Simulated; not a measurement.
# Single-point calculation of BC₁₀ (part 1 of 3)

- system: BC₁₀ (slab, 11 atoms in the cell)
- method: DFT, PBEsol, plane waves, PAW, spin-polarised

The structure derives from an entry of the Crystallography Open Database. Some settings of this run were made unusual or wrong on purpose.

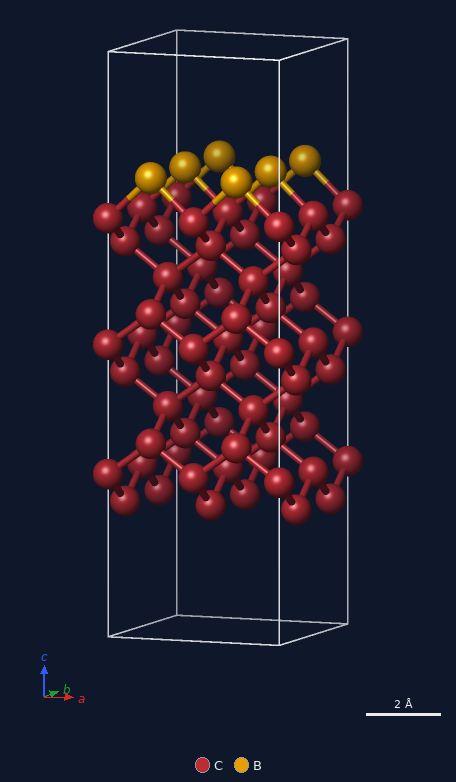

**Figure 1.** The structure (ball-and-stick view of the 2 × 2 repeat of the cell, with the vacuum cut short, seen slightly off an axis). An atom can appear more than once, as a periodic image.

Input file
```yaml
crystal:
  lattice:
    - [2.5129226041, 0.0, 0.0]
    - [0.0, 2.5129226041, 0.0]
    - [0.0, 0.0, 26.9960707628]
  atoms:
    - { symbol: C, position: [0.0, 0.5, 0.3148606356] }
    - { symbol: C, position: [0.0, 0.0, 0.347771066] }
    - { symbol: C, position: [0.5, 0.0, 0.3806814963] }
    - { symbol: C, position: [0.5, 0.5, 0.4135919267] }
    - { symbol: C, position: [0.0, 0.5, 0.4465023571] }
    - { symbol: C, position: [0.0, 0.0, 0.4793568512] }
    - { symbol: C, position: [0.5, 0.0, 0.512420033] }
    - { symbol: C, position: [0.5, 0.5, 0.5448955816] }
    - { symbol: C, position: [0.0, 0.5, 0.579092942] }
    - { symbol: C, position: [0.0, 0.0, 0.60810642] }
    - { symbol: B, position: [0.5, 0.0, 0.6511050678], spin: 1.0 }
basis:
  ecutwfc: 420
kpoints:
  mp_grid: { grid: [11, 11, 1] }
hamiltonian:
  xc: pbesol
scf:
  occupations: { method: gaussian, width: 0.05 }
  max_iter: 100
output:
  forces: true
  eigenvalues: true
  stress: true
magnetization:
  spin_polarized: true
  initial_magnetization: 7
efield:
  axis: 3
  dipole_correction: true
  ramp_width: 0.04
```

Machine: 2 threads of Arm Neoverse V2, 24 GiB of memory available, shared host.

Launched with:
```bash
dft run input.yaml --threads 2 --pin off --max-ram 5120MiB --backend cpu --events-out ev --progress --plain --runs-dir out
```

The program's output
```
Engine: dft, aarch64-unknown-linux-gnu
Pseudopotentials: kind: paw
Pseudopotential: C, paw, valence charge 4, recommended cutoff 420 eV (normal), C.paw
Pseudopotential: B, paw, valence charge 3, recommended cutoff 420 eV (normal), B.paw
Functional definition: PBEsol
  exchange = pbesol_x
  correlation = pbesol_c
Crystal: 11 atoms, lattice volume = 170.474 Å³
Basis set: ecut = 420 eV, 3323 PW (Γ), exchange–correlation on 36×36×384 points (8 copies of the dense FFT grid, shifted against one another)
Bands: 36, of which v1, the nominal top of the filled ones, is band 22 counted from 1 (21 counted from 0)
Symmetry: 4 space group operations
k-points: 36 of 121
Non-local potential: C, projectors of the file, l = 0: 2, l = 1: 2, l = 2: 1
Non-local potential: B, projectors of the file, l = 0: 2, l = 1: 2, l = 2: 1
PAW form: soft (Blöchl's): semilocal exchange-correlation on the pseudo side does not see the compensation charge
PAW frozen core: C, regenerated for the run's functional, and the local potential with it (the file was generated under x = pbe(κ = 0.804, μ = 0.2195149727645171), c = pbe(β = 0.06672455060314922))
PAW frozen core: B, regenerated for the run's functional, and the local potential with it (the file was generated under x = pbe(κ = 0.804, μ = 0.2195149727645171), c = pbe(β = 0.06672455060314922))
PAW one-centre angular grid: C, 110 points (default); XC on 64 Gauss nodes
PAW one-centre angular grid: B, 110 points (default); XC on 64 Gauss nodes
Initial density: superposition of atomic densities (neutral atoms: chi_scale 0, normalization atom)
Starting moments: Σ|m| = 7 μB on 11 of 11 sites
Initial wavefunctions: pseudopotential atomic-orbital guess
Functional: x = pbesol(κ = 0.804, μ = 0.12345679012345678), c = pbesol(β = 0.046)
```

Run times: of two timed runs behind this (inputs of 11 atoms), the shorter needed 54 s of wall time and the longer 83 s, on 2 threads of Arm Neoverse V2. For example: PBEsol single point, 54 s. The machines were shared, and the program was a development build.
